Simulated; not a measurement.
# Li (bcc) as a reference phase

Aim: the relaxed structure and energy per atom of Li (bcc), a reference for formation energies.

Calculated with an electronic-structure code; plane-wave PAW DFT, r2SCAN; relaxation of a reference phase for chemical potentials; PAW set soft_1.

## 1. Starting point

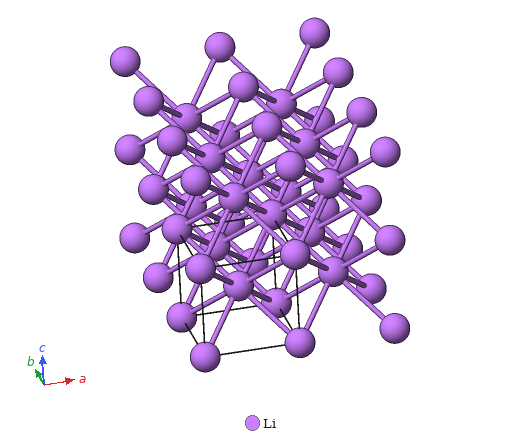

The starting structure, seen from a free direction (lithium purple). 2×3×2 cells are drawn. This picture shows the conventional cell, with its axes. Some periodic images of atoms are drawn too.

As a file:

```cif
data_structure
_symmetry_space_group_name_H-M 'P 1'
_symmetry_Int_Tables_number 1
_cell_length_a 3.0391
_cell_length_b 3.0391
_cell_length_c 3.0391
_cell_angle_alpha 109.471
_cell_angle_beta 109.471
_cell_angle_gamma 109.471
_cell_volume 21.61
loop_
_atom_site_label
_atom_site_type_symbol
_atom_site_fract_x
_atom_site_fract_y
_atom_site_fract_z
_atom_site_occupancy
Li1 Li 0.00000 0.00000 0.00000 1
```

## 2. Reference phase

Lattice and positions are set free, within the symmetry that the program keeps.

r2scan/input.yaml

```yaml
crystal:
  lattice:
    - [-1.75465, 1.75465, 1.75465]
    - [1.75465, -1.75465, 1.75465]
    - [1.75465, 1.75465, -1.75465]
  atoms:
    - { symbol: Li, position: [0.0, 0.0, 0.0] }
basis:
  ecutwfc: 500
  xc_grid: 2
hamiltonian:
  xc: r2scan
  pseudopotentials: { kind: paw, paw: { folder: soft_1 } }
kpoints:
  mp_grid: { grid: [15, 15, 15] }
scf:
  occupations: { method: fermi_dirac, width: 0.05 }
  max_iter: 150
output:
  forces: true
  stress: true
relax:
  f_tol: 0.01
  max_steps: 60
  cell: {}
checkpoint:
  write: "../r2scan.run"
  compress: false
  write_wavefunctions: false
  write_every: 100000
```

Command:

```bash
$ dft run input.yaml --threads 2 --pin off --max-ram 7536MiB --backend cpu --events-out ev --progress --plain --runs-dir out
```

Numbers of over 12 decimals in the logs are rounded to 6 here.

The program printed:

```text
[... repeated set-up lines and file paths are left out, and long positions are rounded to six places ...]
Engine: dft, aarch64-unknown-linux-gnu
Pseudopotentials: kind: paw
Pseudopotential: Li, paw, valence charge 3, recommended cutoff 500 eV (meta_gga), soft_1/Li.paw
Functional definition: r2SCAN
  parameter k0 = 0.174
  parameter k1 = 0.065
  parameter a1 = 4.9479
  exchange = r2scan_x(k0 = k0, k1 = k1, a1 = a1)
  correlation = r2scan_c
Crystal: 1 atoms, lattice volume = 21.609 Å³
Basis set: ecut = 500 eV, 555 PW (Γ), exchange–correlation on 48×48×48 points (8 copies of the dense FFT grid, shifted against one another)
Bands: 6, of which v1, the nominal top of the filled ones, is band 2 counted from 1 (1 counted from 0)
Symmetry: 48 space group operations
Space group: Im-3m (ITA 229), of the structure as read, at distance tolerance 2.8e-5 Å
k-points: 120 of 3375
Non-local potential: Li, projectors of the file, l = 0: 3, l = 1: 2, l = 2: 1
PAW form: soft (Blöchl's): semilocal exchange-correlation on the pseudo side does not see the compensation charge
PAW one-centre angular grid: Li, 302 points (default); XC on 295 of its mesh's 2161 points in the sphere
Initial density: superposition of atomic densities (chi_scale 0.1, normalization cell)
Initial wavefunctions: pseudopotential atomic-orbital guess
Functional: x = r2scan, c = r2scan; τ floored in thin density (d = 2e-4 eV/Å³)
iter 1 solved again at ethr=1.27e-4 eV; its pass at ethr=3.10e-3 eV (dr2=3.81e-3 eV) is discarded
SCF iter   1: F=—  HF=-205.119664 eV  |F-HF|=—  |Δ(HF+E_count)|=         —  Δρ=3.81e-3  dr2=3.81e-3  dr2_τ=2.08e-4  ethr=1.27e-4  ⟨swp⟩=1.0  Hψ=7679  notcnv=0
preconditioner: auto → none  [metal: Δε(μ)=0.095 eV  Ē_g=11.161 eV  σ=0.050 eV  W_gap=0.38  n_scr=0 (ndim 8)  ℏωp=8.0 eV  f_vac=0.000  D(μ)=0.50/eV (n_scr^D=0)]
SCF iter   2: F=—  HF=-205.132541 eV  |F-HF|=—  |Δ(HF+E_count)|=   1.29e-2  Δρ=1.99e-3  dr2=1.02e-3  dr2_τ=3.34e-6  ethr=1.27e-4  ⟨swp⟩=3.0  Hψ=1430  notcnv=0
SCF iter   3: F=—  HF=-205.133725 eV  |F-HF|=—  |Δ(HF+E_count)|=   1.18e-3  Δρ=8.20e-5  dr2=1.63e-6  dr2_τ=2.57e-7  ethr=3.40e-5  ⟨swp⟩=3.0  Hψ=1133  notcnv=0
SCF iter   4: F=—  HF=-205.133727 eV  |F-HF|=—  |Δ(HF+E_count)|=   2.47e-6  Δρ=1.64e-5  dr2=1.74e-8  dr2_τ=1.49e-9  ethr=3.33e-9  ⟨swp⟩=3.7  Hψ=1601  notcnv=0
SCF iter   5: F=-205.133727 eV  HF=-205.133727 eV  |F-HF|=2.35e-10  |Δ(HF+E_count)|=   6.58e-8  Δρ=1.90e-6  dr2=5.31e-10  dr2_τ=1.97e-11  ethr=5.81e-10  ⟨swp⟩=1.0  Hψ=1992  notcnv=0
SCF 1 converged in 5 iterations: F = -205.133727 eV  dr2 = 5.31e-10
  greatest PAW one-centre occupation: 0.999 electrons in one spin orbital (limit 2), on the Li atom at site 0 (counted from 0), in its partial waves of l = 0
relax step   1: F+E_penalty+E_count = -205.13372711 eV  Δ(F+E_penalty+E_count) = +0.000e0 eV  max|allowed force component| = 0.000e0 eV/Å  Δτ_max = 0.0000 Å  P = -0.359 GPa  Ω = 21.609 Å³  (5 SCF iters, dr2 threshold 1.00e-7 eV, accepted)
[... the SCF cycles and remarks between the steps are left out from here to the last step ...]
relax step   2: F+E_penalty+E_count = -205.13419822 eV  Δ(F+E_penalty+E_count) = -4.711e-4 eV  max|allowed force component| = 0.000e0 eV/Å  Δτ_max = 0.0000 Å  P = -0.212 GPa  Ω = 21.346 Å³  energy of the carried Pulay correction = +1.830e-6 eV  (3 SCF iters, dr2 threshold 1.00e-7 eV, accepted)
relax step   3: F+E_penalty+E_count = -205.13443714 eV  Δ(F+E_penalty+E_count) = -2.389e-4 eV  max|allowed force component| = 0.000e0 eV/Å  Δτ_max = 0.0000 Å  P = +0.008 GPa  Ω = 20.978 Å³  energy of the carried Pulay correction = +4.430e-6 eV  (3 SCF iters, dr2 threshold 1.00e-7 eV, accepted)
Initial wavefunctions: pseudopotential atomic-orbital guess (no wavefunctions were taken with the density)
iter 1 solved again at ethr=6.49e-10 eV; its pass at ethr=3.10e-3 eV (dr2=1.95e-8 eV) is discarded
SCF iter   1: F=—  HF=-205.134432 eV  |F-HF|=—  |Δ(HF+E_count)|=         —  Δρ=8.11e-6  dr2=8.88e-9  dr2_τ=4.30e-9  ethr=6.49e-10  ⟨swp⟩=3.0  Hψ=8311  notcnv=0
SCF iter   2: F=—  HF=-205.134432 eV  |F-HF|=—  |Δ(HF+E_count)|=   2.28e-7  Δρ=4.10e-6  dr2=3.08e-9  dr2_τ=2.26e-11  ethr=2.96e-10  ⟨swp⟩=2.0  Hψ=908  notcnv=0
SCF iter   3: F=—  HF=-205.134432 eV  |F-HF|=—  |Δ(HF+E_count)|=   5.87e-9  Δρ=4.65e-7  dr2=2.56e-11  dr2_τ=3.37e-12  ethr=1.03e-10  ⟨swp⟩=2.0  Hψ=903  notcnv=0
SCF iter   4: F=-205.134432 eV  HF=-205.134432 eV  |F-HF|=4.29e-12  |Δ(HF+E_count)|=  1.14e-10  Δρ=1.21e-7  dr2=1.30e-12  dr2_τ=9.71e-14  ethr=1.00e-12  ⟨swp⟩=4.0  Hψ=1644  notcnv=0
SCF 4 converged in 4 iterations: F = -205.134432 eV  dr2 = 1.30e-12
relax step   4: F+E_penalty+E_count = -205.13443225 eV  Δ(F+E_penalty+E_count) = +4.887e-6 eV  max|allowed force component| = 0.000e0 eV/Å  Δτ_max = 0.0000 Å  P = +0.009 GPa  Ω = 20.978 Å³  stress off target by 8.91e-3 GPa  SCF on the basis re-selected at this cell (its energy is not comparable with the rows above)  (4 SCF iters)
basis re-selected at this cell: Δ(F+E_penalty+E_count) = +4.887e-6 eV, ΔP = +0.001 GPa vs the last step (what re-selecting the basis moved, of the pressure what is left beyond the Pulay correction that the steps carried, after the strain that the cell walked [...]
SCF converged after 4 iterations
Free energy (F): -205.134432 eV
Harris-Foulkes:  -205.134432 eV  (|F-HF|=4.29e-12)
Internal energy: -205.130362 eV  (E = F + TS)
E sigma→0 (E₀):  -205.132397 eV
Entropy (-TS):   -0.004070 eV (-4.070 meV/atom)
Fermi energy:    0.987809 eV
--- Per-component energies (eV) ---
  E_band       = -94.934062
  E_kinetic    = 15.562558
  E_local      = -141.175340  (includes V_loc(G=0)·N_el)
  E_nonlocal   = -19.840886
  E_hartree    = 40.751581
  E_xc         = -7.812364
  E_vxc        = -11.059033  (∫ρ·V_xc dr)
  E_paw        = -24.751949  (= ΣΔE_a)
  E_vpaw       = -20.526559  (= ΣTr[D̂ρ^β])
  E_aug_tail   = 0.000143  (compensation charges beyond the density's cutoff)
  E_vtau       = 0.601879  (kinetic-family band-sum trace: ∫τ·v_τ [+ j·A + Jᵃ·Aᵃ] dr)
  E_ewald      = -67.864106
  E_smearing   = -0.004070  (= −TS)
  E_closure    = -0.000000  (closes the sum)
  Σ components = -205.134432   (vs F -205.134432, Δ=0.00e0)
--- Forces (eV/Å), atoms counted from 1 ---
  atom   1  Li     0.00000000    -0.00000000     0.00000000
  max |Σ_I F_I| component: 3.27e-33 eV/Å
--- Stress (GPa, compression-positive) ---
        0.008910      -0.000000       0.000000
       -0.000000       0.008910      -0.000000
       -0.000000       0.000000       0.008910
  P = ⅓ Tr σ = 0.0089 GPa (0.089 kbar)
--- Relaxed structure (3 steps of the walk, 3 accepted, 1 SCFs on fresh bases) ---
  F+E_penalty+E_count = -205.13443225 eV   max|allowed force component| = 0.000e0 eV/Å   (the final SCF, on the basis selected at the relaxed cell)
  cell:  # Å, volume = 20.9784 Å³
    - [-1.737417, 1.737417, 1.737417]
    - [1.737417, -1.737417, 1.737417]
    - [1.737417, 1.737417, -1.737417]
  atoms:
    - { symbol: Li, position: [0.0, 0.0, 0.0] }
```

Wall time 3.8 s (2 threads of Arm Neoverse V2, shared host); peak memory 0.28 GiB.

The steps of the relaxation:

```tsv
step	energy less that of the first step (eV)	largest force component (eV/Å)	pressure (GPa)	volume (Å³)
1	0.0000	0.0000	-0.36	21.61
2	-0.0005	0.0000	-0.21	21.35
3	-0.0007	0.0000	0.01	20.98
4*	-0.0007	0.0000	0.01	20.98
```

Relaxation steps marked * repeat the geometry before them on a plane-wave basis chosen anew for their cell, so energy and pressure can jump there.

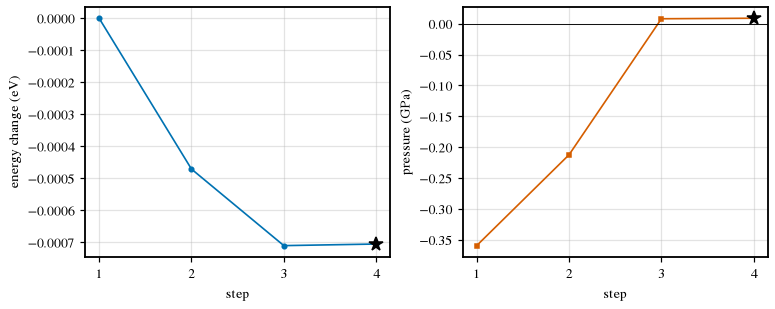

Energy and pressure along the relaxation. Stars mark steps on a basis chosen anew.

```tsv
conventional cell, symmetrised	before	after	change
a (Å)	3.509	3.475	-1.0 %
b (Å)	3.509	3.475	-1.0 %
c (Å)	3.509	3.475	-1.0 %
volume (Å³/atom)	21.61	20.98	-2.9 %
```

The relaxed structure:

```xyz
1
Lattice="-1.7374 1.7374 1.7374 1.7374 -1.7374 1.7374 1.7374 1.7374 -1.7374" Properties=species:S:1:pos:R:3 pbc="T T T"
Li    0.0000    0.0000    0.0000
```

Numbers from this step:

```yaml
energy_per_atom_on_the_program_s_zero: -205.1324 eV
```

The relaxation ends with a pressure of 0.01 GPa.

## 3. What came out

```
volume per atom, start and end   : 21.61 and 20.98 Å³
cell vectors at the end, lengths : 3.009, 3.009, 3.009 Å
```

What this shows: The cell shrank by 2.9 % in volume. The energy per atom is on the program's own zero and has a meaning only in differences between runs alike.

[Logs are printed without paths, hosts, clocks, repeated set-up lines and the standing remarks that a program may print on its own settings, such as how far it seeks lower states.]

[Elemental Th, Pa, Ac and Ra were run at their measured lattice, without relaxation.]

[Hosts, paths, dates, database ids (printed as entryN), source tags and the programs' standing remarks are cut or masked in the printed files.]
